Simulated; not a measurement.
## Sr_i (6-fold void) (0) in a 56-atom cell of SrAl2S4 (Cccm)

One charge state (0) of a self-interstitial in SrAl2S4 (Cccm), run in a cell of 56 host atoms with 1 Sr put in.

Program: an electronic-structure code. Level of theory: plane-wave PAW DFT, PBEsol and LDA; relaxation and single points of a defect supercell. Results are calculated unless marked as measured.

**1. The starting structure**

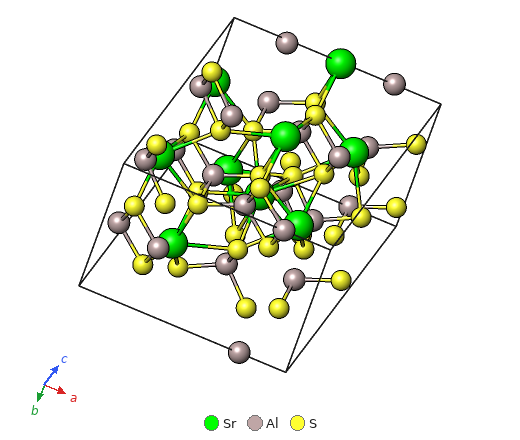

The starting structure, seen from a free direction (strontium green, aluminium light grey, sulfur yellow). Bonds to atoms that aren't drawn are left out. Some periodic images of atoms are drawn too.

The cell holds 57 atoms: 9 Sr, 16 Al and 32 S. Cell: a = 14.695 Å, b = 11.978 Å, c = 11.937 Å, α = 75.8°, β = 52.2°, γ = 52.0°. It derives from SrAl2S4 (space group Cccm). Nearest the centre at fractional (0.356, 0.370, 0.130): Sr57 at 0.00 Å, S49 at 2.93 Å, S33 at 2.94 Å, Sr5 at 2.97 Å, Sr8 at 2.97 Å, S37 at 3.02 Å, S54 at 3.07 Å, S51 at 3.18 Å.

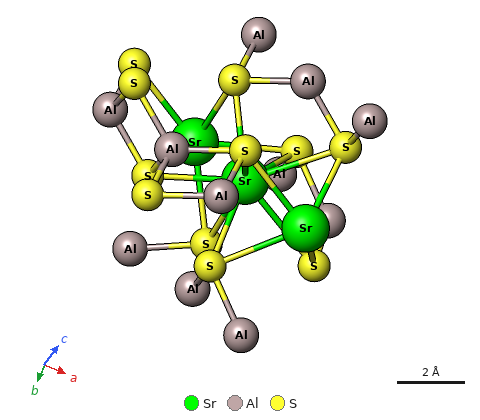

The atoms within 5 Å of the centre.

Known beforehand: the electronic dielectric constant, (5.15, 4.65, 4.64), and the static one, (9.32, 8.46, 7.92), from a response run on this crystal (DFPT, PBEsol) at that run's own cell.

The cell's shortest repeat is 11.8 Å.

The total moment is held at 2 μB.

**2. Relaxing the atoms, PBEsol**

Each atom starts 0.05 Å or so off its site in a random direction. Forces are taken at one point at (¼, ¼, ¼). The moment is locked at 2 μB to get this spin state; other moments, where tried, are runs of their own.

File q0_M2.relax/input.yaml:

```yaml
crystal:
  lattice:
    - [0.0, 10.36681709, 10.41477452]
    - [5.91708563, 0.0, 10.41477452]
    - [5.91708563, 10.36681709, 0.0]
  atoms:
    - { symbol: Sr, position: [0.375, 0.875, 0.125] }
    - { symbol: Sr, position: [0.375, 0.875, 0.625] }
    - { symbol: Sr, position: [0.875, 0.375, 0.125] }
    - { symbol: Sr, position: [0.875, 0.375, 0.625] }
    - { symbol: Sr, position: [0.125, 0.625, 0.375] }
    - { symbol: Sr, position: [0.125, 0.625, 0.875] }
    - { symbol: Sr, position: [0.625, 0.125, 0.375] }
    - { symbol: Sr, position: [0.625, 0.125, 0.875] }
    - { symbol: Al, position: [0.11860939, 0.88139061, 0.11981368] }
    - { symbol: Al, position: [0.11860939, 0.88139061, 0.61981368] }
    - { symbol: Al, position: [0.61860939, 0.38139061, 0.11981368] }
    - { symbol: Al, position: [0.61860939, 0.38139061, 0.61981368] }
    - { symbol: Al, position: [0.38139061, 0.61860939, 0.38018632] }
    - { symbol: Al, position: [0.38139061, 0.61860939, 0.88018632] }
    - { symbol: Al, position: [0.88139061, 0.11860939, 0.38018632] }
    - { symbol: Al, position: [0.88139061, 0.11860939, 0.88018632] }
    - { symbol: Al, position: [0.36981368, 0.13018632, 0.36860939] }
    - { symbol: Al, position: [0.36981368, 0.13018632, 0.86860939] }
    - { symbol: Al, position: [0.86981368, 0.63018632, 0.36860939] }
    - { symbol: Al, position: [0.86981368, 0.63018632, 0.86860939] }
    - { symbol: Al, position: [0.13018632, 0.36981368, 0.13139061] }
    - { symbol: Al, position: [0.13018632, 0.36981368, 0.63139061] }
    - { symbol: Al, position: [0.63018632, 0.86981368, 0.13139061] }
    - { symbol: Al, position: [0.63018632, 0.86981368, 0.63139061] }
    - { symbol: S, position: [0.32363615, 0.67636385, 0.09106717] }
    - { symbol: S, position: [0.32363615, 0.67636385, 0.59106717] }
    - { symbol: S, position: [0.82363615, 0.17636385, 0.09106717] }
    - { symbol: S, position: [0.82363615, 0.17636385, 0.59106717] }
    - { symbol: S, position: [0.17636385, 0.82363615, 0.40893283] }
    - { symbol: S, position: [0.17636385, 0.82363615, 0.90893283] }
    - { symbol: S, position: [0.67636385, 0.32363615, 0.40893283] }
    - { symbol: S, position: [0.67636385, 0.32363615, 0.90893283] }
    - { symbol: S, position: [0.34106717, 0.15893283, 0.07363615] }
    - { symbol: S, position: [0.34106717, 0.15893283, 0.57363615] }
    - { symbol: S, position: [0.84106717, 0.65893283, 0.07363615] }
    - { symbol: S, position: [0.84106717, 0.65893283, 0.57363615] }
    - { symbol: S, position: [0.15893283, 0.34106717, 0.42636385] }
    - { symbol: S, position: [0.15893283, 0.34106717, 0.92636385] }
    - { symbol: S, position: [0.65893283, 0.84106717, 0.42636385] }
    - { symbol: S, position: [0.65893283, 0.84106717, 0.92636385] }
    - { symbol: S, position: [0.41743096, 0.91743096, 0.33256904] }
    - { symbol: S, position: [0.41743096, 0.91743096, 0.83256904] }
    - { symbol: S, position: [0.91743096, 0.41743096, 0.33256904] }
    - { symbol: S, position: [0.91743096, 0.41743096, 0.83256904] }
    - { symbol: S, position: [0.08256904, 0.08256904, 0.16743096] }
    - { symbol: S, position: [0.08256904, 0.08256904, 0.66743096] }
    - { symbol: S, position: [0.58256904, 0.58256904, 0.16743096] }
    - { symbol: S, position: [0.58256904, 0.58256904, 0.66743096] }
    - { symbol: S, position: [0.08256904, 0.58256904, 0.16743096] }
    - { symbol: S, position: [0.08256904, 0.58256904, 0.66743096] }
    - { symbol: S, position: [0.58256904, 0.08256904, 0.16743096] }
    - { symbol: S, position: [0.58256904, 0.08256904, 0.66743096] }
    - { symbol: S, position: [0.41743096, 0.41743096, 0.33256904] }
    - { symbol: S, position: [0.41743096, 0.41743096, 0.83256904] }
    - { symbol: S, position: [0.91743096, 0.91743096, 0.33256904] }
    - { symbol: S, position: [0.91743096, 0.91743096, 0.83256904] }
    - { symbol: Sr, position: [0.356364, 0.370336, 0.129664] }
  host:
    repeats: [1, 1, 1]
    atoms:
      - { symbol: Sr, position: [0.375, 0.875, 0.125] }
      - { symbol: Sr, position: [0.375, 0.875, 0.625] }
      # ... 54 more atoms of the perfect host
basis:
  ecutwfc: 420
  xc_grid: 2
hamiltonian:
  xc: pbesol
kpoints:
  mp_grid: { grid: [1, 1, 1], shift: [0.25, 0.25, 0.25] }
magnetization:
  spin_polarized: true
  initial_magnetization: 2
  spin_locking: { lock_magnetization: hard }
scf:
  occupations: { method: fixed }
  max_iter: 100
output:
  forces: true
  charged_corrections:
    epsilon: [5.15, 4.65, 4.64]
    static_epsilon: [9.32, 8.46, 7.92]
    defect_position: [0.356364, 0.370336, 0.129664]
relax:
  f_tol: 0.02
  max_steps: 80
  random_displacement: { amplitude: 0.05, seed: 2713 }
checkpoint:
  write: "../q0_M2.relax.run"
  compress: false
  write_wavefunctions: true
  write_every: 100000
```

Run with:

```bash
dft run input.yaml --threads 4 --pin off --max-ram 7536MiB --backend cpu --events-out ev --progress --plain --runs-dir out
```

Numbers of over 12 decimals in the logs are rounded to 6 here.

What it wrote:

```text
[... repeated set-up lines and file paths are left out, and long positions are rounded to six places ...]
Engine: dft, x86_64-unknown-linux-gnu
Pseudopotentials: kind: paw
Pseudopotential: Sr, paw, valence charge 10, recommended cutoff 420 eV (normal), Sr.paw
Pseudopotential: Al, paw, valence charge 3, recommended cutoff 420 eV (normal), Al.paw
Pseudopotential: S, paw, valence charge 6, recommended cutoff 420 eV (normal), S.paw
Functional definition: PBEsol
  exchange = pbesol_x
  correlation = pbesol_c
Crystal: 57 atoms, lattice volume = 1277.713 Å³
Basis set: ecut = 420 eV, 24919 PW (Γ), exchange–correlation on 200×162×160 points (8 copies of the dense FFT grid, shifted against one another)
Bands: 223, of which v1, the nominal top of the filled ones, is band 165 counted from 1 (164 counted from 0)
Symmetry: 1 space group operations
k-points: 1
Non-local potential: Sr, projectors of the file, l = 0: 3, l = 1: 2, l = 2: 2
Non-local potential: Al, projectors of the file, l = 0: 2, l = 1: 2, l = 2: 1
Non-local potential: S, projectors of the file, l = 0: 2, l = 1: 2, l = 2: 2
PAW form: soft (Blöchl's): semilocal exchange-correlation on the pseudo side does not see the compensation charge
PAW frozen core: Sr, regenerated for the run's functional, and the local potential with it (the file was generated under x = pbe(κ = 0.804, μ = 0.219515), c = pbe(β = 0.066725))
PAW frozen core: Al, regenerated for the run's functional, and the local potential with it (the file was generated under x = pbe(κ = 0.804, μ = 0.219515), c = pbe(β = 0.066725))
PAW frozen core: S, regenerated for the run's functional, and the local potential with it (the file was generated under x = pbe(κ = 0.804, μ = 0.219515), c = pbe(β = 0.066725))
PAW one-centre angular grid: Sr, 110 points (default); XC on 64 Gauss nodes
PAW one-centre angular grid: Al, 110 points (default); XC on 64 Gauss nodes
PAW one-centre angular grid: S, 110 points (default); XC on 64 Gauss nodes
Initial density: superposition of atomic densities (chi_scale 0.1, normalization cell, long waves kept (reshape's long-wave potential 0.24 eV rms))
Starting moments: Σ|m| = 2 μB on 57 of 57 sites
Initial wavefunctions: pseudopotential atomic-orbital guess
Functional: x = pbesol(κ = 0.804, μ = 0.123457), c = pbesol(β = 0.046)
SCF iter   1: F=—  HF=-68236.402780 eV  |F-HF|=—  |Δ(HF+E_count)|=         —  Δρ=2.20e-2 (↑2.20e-2 ↓1.92e-2)  dr2=6.65e1  dr2_m=1.99e-1  M=2.000 μB ∫|m|=2.012 μB  β_m=0.30  ethr=3.10e-3  ⟨swp⟩=9.0  Hψ=1978  notcnv=0  defer=108
preconditioner: auto → Resta (q_TF=auto, 2.177 Å⁻¹)  ε∞=4.1  [insulator: Δε(μ)=0.080 eV  Ē_g=9.487 eV  n_scr=192 (ndim 8)  ℏωp=16.7 eV  f_vac=0.000  ε∞_Penn≈4.1]
spin=Collinear: Resta preconditioning applied to the charge; magnetization (m = ρ↑ − ρ↓) channel mixes plain (no charge-response kernel on spin).
SCF iter   2: F=—  HF=-68225.781666 eV  |F-HF|=—  |Δ(HF+E_count)|=    1.06e1  Δρ=1.47e-2 (↑1.47e-2 ↓1.34e-2)  dr2=2.36e1  dr2_m=9.57e-2  M=2.000 μB ∫|m|=2.014 μB  β_m=0.53  ethr=3.10e-3  ⟨swp⟩=5.5  Hψ=813  notcnv=0  defer=110
SCF iter   3: F=—  HF=-68218.844275 eV  |F-HF|=—  |Δ(HF+E_count)|=    6.94e0  Δρ=4.50e-3 (↑4.50e-3 ↓4.25e-3)  dr2=1.40e0  dr2_m=2.17e-2  M=2.000 μB ∫|m|=2.062 μB  β_m=0.68  ethr=3.10e-3  ⟨swp⟩=5.5  Hψ=824  notcnv=0  defer=111
SCF iter   4: F=—  HF=-68218.583689 eV  |F-HF|=—  |Δ(HF+E_count)|=   2.61e-1  Δρ=1.34e-3 (↑1.34e-3 ↓1.24e-3)  dr2=1.04e-1  dr2_m=1.41e-3  M=2.000 μB ∫|m|=2.096 μB  β_m=0.74  ethr=4.25e-4  ⟨swp⟩=4.5  Hψ=798  notcnv=0  defer=112
SCF iter   5: F=—  HF=-68218.596592 eV  |F-HF|=—  |Δ(HF+E_count)|=   1.29e-2  Δρ=4.84e-4 (↑4.84e-4 ↓3.89e-4)  dr2=1.79e-2  dr2_m=2.49e-4  M=2.000 μB ∫|m|=2.112 μB  β_m=0.85  ethr=3.16e-5  ⟨swp⟩=4.5  Hψ=667  notcnv=0  defer=112
SCF iter   6: F=—  HF=-68218.605868 eV  |F-HF|=—  |Δ(HF+E_count)|=   9.28e-3  Δρ=3.05e-4 (↑3.05e-4 ↓1.45e-4)  dr2=7.42e-3  dr2_m=1.96e-4  M=2.000 μB ∫|m|=2.116 μB  β_m=0.92  ethr=5.43e-6  ⟨swp⟩=5.0  Hψ=535  notcnv=0  defer=112
SCF iter   7: F=—  HF=-68218.610509 eV  |F-HF|=—  |Δ(HF+E_count)|=   4.64e-3  Δρ=1.15e-4 (↑1.15e-4 ↓6.69e-5)  dr2=1.02e-3  dr2_m=2.05e-5  M=2.000 μB ∫|m|=2.117 μB  β_m=0.96  ethr=2.25e-6  ⟨swp⟩=4.0  Hψ=711  notcnv=0  defer=112
SCF iter   8: F=—  HF=-68218.611391 eV  |F-HF|=—  |Δ(HF+E_count)|=   8.82e-4  Δρ=6.11e-5 (↑6.11e-5 ↓3.30e-5)  dr2=2.26e-4  dr2_m=8.05e-6  M=2.000 μB ∫|m|=2.116 μB  β_m=0.98  ethr=3.08e-7  ⟨swp⟩=3.5  Hψ=673  notcnv=0  defer=112
SCF iter   9: F=—  HF=-68218.611516 eV  |F-HF|=—  |Δ(HF+E_count)|=   1.24e-4  Δρ=2.20e-5 (↑2.20e-5 ↓1.47e-5)  dr2=3.43e-5  dr2_m=6.41e-7  M=2.000 μB ∫|m|=2.115 μB  β_m=0.99  ethr=6.86e-8  ⟨swp⟩=3.0  Hψ=663  notcnv=0  defer=112
SCF iter  10: F=—  HF=-68218.611536 eV  |F-HF|=—  |Δ(HF+E_count)|=   2.01e-5  Δρ=1.30e-5 (↑1.30e-5 ↓6.28e-6)  dr2=1.51e-5  dr2_m=3.88e-7  M=2.000 μB ∫|m|=2.115 μB  β_m=1.00  ethr=3.03e-9  ⟨swp⟩=6.0  Hψ=1434  notcnv=0
SCF iter  11: F=-68218.611540 eV  HF=-68218.611539 eV  |F-HF|=1.43e-6  |Δ(HF+E_count)|=   2.88e-6  Δρ=3.15e-6 (↑3.15e-6 ↓2.74e-6)  dr2=1.13e-6  dr2_m=9.19e-9  M=2.000 μB ∫|m|=2.115 μB  ethr=3.03e-9  ⟨swp⟩=5.5  Hψ=1324  notcnv=0
SCF 1 converged in 11 iterations: F = -68218.611540 eV  dr2 = 1.13e-6
  greatest PAW one-centre occupation: 0.987 electrons in one spin orbital (limit 2), on the Sr atom at site 56 (counted from 0), in its partial waves of l = 0
relax step   1: F+E_penalty+E_count = -68218.61153998 eV  Δ(F+E_penalty+E_count) = +0.000e0 eV  max|allowed force component| = 2.517e0 eV/Å  Δτ_max = 0.0000 Å  (11 SCF iters, dr2 threshold 1.00e-5 eV, accepted)
[... the SCF cycles and remarks between the steps are left out from here to the last step ...]
relax step   2: F+E_penalty+E_count = -68219.94870639 eV  Δ(F+E_penalty+E_count) = -1.337e0 eV  max|allowed force component| = 1.271e0 eV/Å  Δτ_max = 0.1991 Å  (7 SCF iters, dr2 threshold 1.00e-4 eV, accepted)
relax step   3: F+E_penalty+E_count = -68220.62861652 eV  Δ(F+E_penalty+E_count) = -6.799e-1 eV  max|allowed force component| = 4.666e-1 eV/Å  Δτ_max = 0.1991 Å  (6 SCF iters, dr2 threshold 1.00e-4 eV, accepted)
relax step   4: F+E_penalty+E_count = -68220.78825669 eV  Δ(F+E_penalty+E_count) = -1.596e-1 eV  max|allowed force component| = 1.551e-1 eV/Å  Δτ_max = 0.2000 Å  (6 SCF iters, dr2 threshold 2.93e-5 eV, accepted)
relax step   5: F+E_penalty+E_count = -68220.80511864 eV  Δ(F+E_penalty+E_count) = -1.686e-2 eV  max|allowed force component| = 6.906e-2 eV/Å  Δτ_max = 0.0681 Å  (6 SCF iters, dr2 threshold 2.66e-6 eV, accepted)
relax step   6: F+E_penalty+E_count = -68220.81074443 eV  Δ(F+E_penalty+E_count) = -5.626e-3 eV  max|allowed force component| = 2.590e-2 eV/Å  Δτ_max = 0.0268 Å  (6 SCF iters, dr2 threshold 5.27e-7 eV, accepted)
SCF iter   1: F=—  HF=-68220.811130 eV  |F-HF|=—  |Δ(HF+E_count)|=         —  Δρ=2.00e-4 (↑1.91e-4 ↓2.00e-4)  dr2=2.89e-3  dr2_m=1.22e-5  M=2.000 μB ∫|m|=2.123 μB  β_m=0.30  ethr=1.00e-5  ⟨swp⟩=6.0  Hψ=1243  notcnv=0  defer=112
SCF iter   2: F=—  HF=-68220.810657 eV  |F-HF|=—  |Δ(HF+E_count)|=   4.74e-4  Δρ=1.41e-4 (↑1.33e-4 ↓1.41e-4)  dr2=1.26e-3  dr2_m=6.39e-6  M=2.000 μB ∫|m|=2.123 μB  β_m=0.60  ethr=8.76e-7  ⟨swp⟩=2.0  Hψ=472  notcnv=0  defer=112
SCF iter   3: F=—  HF=-68220.810325 eV  |F-HF|=—  |Δ(HF+E_count)|=   3.31e-4  Δρ=2.58e-5 (↑2.58e-5 ↓2.54e-5)  dr2=3.08e-5  dr2_m=2.67e-7  M=2.000 μB ∫|m|=2.123 μB  β_m=0.72  ethr=3.81e-7  ⟨swp⟩=2.0  Hψ=661  notcnv=0  defer=111
SCF iter   4: F=—  HF=-68220.811450 eV  |F-HF|=—  |Δ(HF+E_count)|=   1.12e-3  Δρ=6.00e-6 (↑5.92e-6 ↓6.00e-6)  dr2=2.28e-6  dr2_m=1.38e-8  M=2.000 μB ∫|m|=2.123 μB  β_m=0.77  ethr=9.33e-9  ⟨swp⟩=2.5  Hψ=681  notcnv=0  defer=109
SCF iter   5: F=—  HF=-68220.811451 eV  |F-HF|=—  |Δ(HF+E_count)|=   1.07e-6  Δρ=1.71e-6 (↑1.69e-6 ↓1.71e-6)  dr2=2.06e-7  dr2_m=9.94e-10  M=2.000 μB ∫|m|=2.123 μB  β_m=0.88  ethr=6.92e-10  ⟨swp⟩=2.0  Hψ=652  notcnv=0  defer=109
SCF iter   6: F=-68220.811451 eV  HF=-68220.811451 eV  |F-HF|=4.17e-8  |Δ(HF+E_count)|=   3.20e-7  Δρ=5.34e-7 (↑5.34e-7 ↓5.12e-7)  dr2=3.44e-8  dr2_m=1.30e-10  M=2.000 μB ∫|m|=2.123 μB  ethr=3.03e-11  ⟨swp⟩=4.5  Hψ=1424  notcnv=0
SCF 7 converged in 6 iterations: F = -68220.811451 eV  dr2 = 3.44e-8
relax step   7: F+E_penalty+E_count = -68220.81145112 eV  Δ(F+E_penalty+E_count) = -7.067e-4 eV  max|allowed force component| = 1.037e-2 eV/Å  Δτ_max = 0.0155 Å  (6 SCF iters, accepted)
NSCF: frozen V_eff on 1 k-points
the band table was solved once a step of the walk had ended and its energy, with any forces and stress, was formed, with the checks that follow a solve (2446 applications of the Hamiltonian). They found nothing against the state; [...]
SCF converged after 6 iterations
Stability checked in part: among states of this total moment the steps that led to this state did not find it unstable. No probe was made; neither looks for a lower state of another moment (fixed_total_moment; see scf.lower_state_search)
Magnetization: 2.0000 μB (166.0000 up, 164.0000 down)
Absolute magnetization: 2.1226 μB (∫|ρ↑−ρ↓|, with the PAW one-centre terms)
Spin contamination: 0.0030 ħ² per cell (⟨S²⟩ above its minimum at these occupations)
Per-site moments (μB) at R_I (Å): [(0.027799, 1.255026), (0.00570009, 1.267440), (0.00664562, 1.267483), [... 54 left out ...]
Free energy (F): -68220.811451 eV
Harris-Foulkes:  -68220.811451 eV  (|F-HF|=4.17e-8)
Internal energy: -68220.811451 eV  (E = F + TS)
E sigma→0 (E₀):  -68220.811451 eV
Fermi energy:    8.539729 (↑ 8.569842, ↓ 4.591017) eV
--- Per-component energies (eV) ---
  E_band       = -994.374568
  E_kinetic    = 6036.373854
  E_local      = -10711.427909  (includes V_loc(G=0)·N_el)
  E_nonlocal   = 2904.741983
  E_hartree    = 3059.062111
  E_xc         = -5275.984459
  E_vxc        = -4748.646915  (∫ρ·V_xc dr)
  E_paw        = -49771.926669  (= ΣΔE_a)
  E_vpaw       = -593.539755  (= ΣTr[D̂ρ^β])
  E_aug_tail   = -0.000000  (compensation charges beyond the density's cutoff)
  E_ewald      = -14465.148090
  E_core_change = 3.497729  (= ΣΔE_core)
  E_smearing   = -0.000000  (= −TS)
  E_closure    = -0.000000  (closes the sum)
  Σ components = -68220.811451   (vs F -68220.811451, Δ=0.00e0)
--- Forces (eV/Å), atoms counted from 1 ---
  atom   1  Sr     0.00125310     0.00201233    -0.00243507
  atom   2  Sr     0.00031764    -0.00098264    -0.00191006
  [... 2 atoms left out ...]
  atom   5  Sr    -0.00078629    -0.00380228     0.00286312
  [... 2 atoms left out ...]
  atom   8  Sr    -0.00192455     0.00258071     0.00486918
  [... 12 atoms left out ...]
  atom  21  Al    -0.00148456     0.00154236    -0.00517028
  [... 11 atoms left out ...]
  atom  33  S      0.00293472    -0.00192509    -0.00368240
  [... 3 atoms left out ...]
  atom  37  S     -0.00205389     0.00201291     0.00703475
  [... 11 atoms left out ...]
  atom  49  S     -0.00177085    -0.00432776     0.00069257
  [... 1 atom left out ...]
  atom  51  S      0.00315795     0.00404338     0.00088095
  [... 1 atom left out ...]
  atom  53  S     -0.00177059     0.00227586    -0.00217047
  atom  54  S      0.00285929    -0.00274087    -0.00265454
  [... 2 atoms left out ...]
  atom  57  Sr     0.01037545     0.00066813    -0.00096121
  max |Σ_I F_I| component: 2.74e-5 eV/Å
--- Band table (eV) ---
  k-point 0 ↑: bands = ["-28.7381", "-28.7323", "-28.6195", "-28.6041", [... 215 left out ...] "10.9715", "11.0035", "11.0231", "11.0627"]
  k-point 0 ↓: bands = ["-28.7348", "-28.7284", "-28.6023", "-28.5897", [... 215 left out ...] "11.0200", "11.0624", "11.0868", "11.1135"]
--- Relaxed structure (7 steps of the walk, 7 accepted, 0 SCFs on fresh bases) ---
  F+E_penalty+E_count = -68220.81145112 eV   max|allowed force component| = 1.037e-2 eV/Å
  atoms:
    - { symbol: Sr, position: [0.371968, 0.878291, 0.123984] }
    - { symbol: Sr, position: [0.376377, 0.873048, 0.623994] }
    [... 2 atoms left out ...]
    - { symbol: Sr, position: [0.072958, 0.676231, 0.427532] }
    [... 2 atoms left out ...]
    - { symbol: Sr, position: [0.676972, 0.074171, 0.823565] }
    [... 12 atoms left out ...]
    - { symbol: Al, position: [0.126896, 0.369257, 0.132707] }
    [... 11 atoms left out ...]
    - { symbol: S, position: [0.345568, 0.163143, 0.068329] }
    [... 3 atoms left out ...]
    - { symbol: S, position: [0.161694, 0.346957, 0.425022] }
    [... 11 atoms left out ...]
    - { symbol: S, position: [0.083169, 0.579812, 0.172546] }
    [... 1 atom left out ...]
    - { symbol: S, position: [0.578186, 0.084429, 0.166449] }
    [... 1 atom left out ...]
    - { symbol: S, position: [0.415072, 0.422373, 0.329066] }
    - { symbol: S, position: [0.421958, 0.415758, 0.835448] }
    [... 2 atoms left out ...]
    - { symbol: Sr, position: [0.374881, 0.375390, 0.125344] }
```

It took 94 s on 4 threads of Intel Xeon 6975P-C (Granite Rapids), shared host; peak memory 3.2 GiB; 6 min of CPU time.

(Continued in part 2 of 2.)

[Logs are printed without paths, hosts, clocks, repeated set-up lines and the standing remarks that a program may print on its own settings, such as how far it seeks lower states.]

[Hosts, paths, dates, database ids (printed as entryN), source tags and the programs' standing remarks are cut or masked in the printed files.]

[A defect's name tells the site on which it was built; relaxed atoms can leave that site.]

[For some hosts the program warned that the k-mesh of the response run may be too coarse for force constants and the static dielectric constant; such warnings are not shown here.]
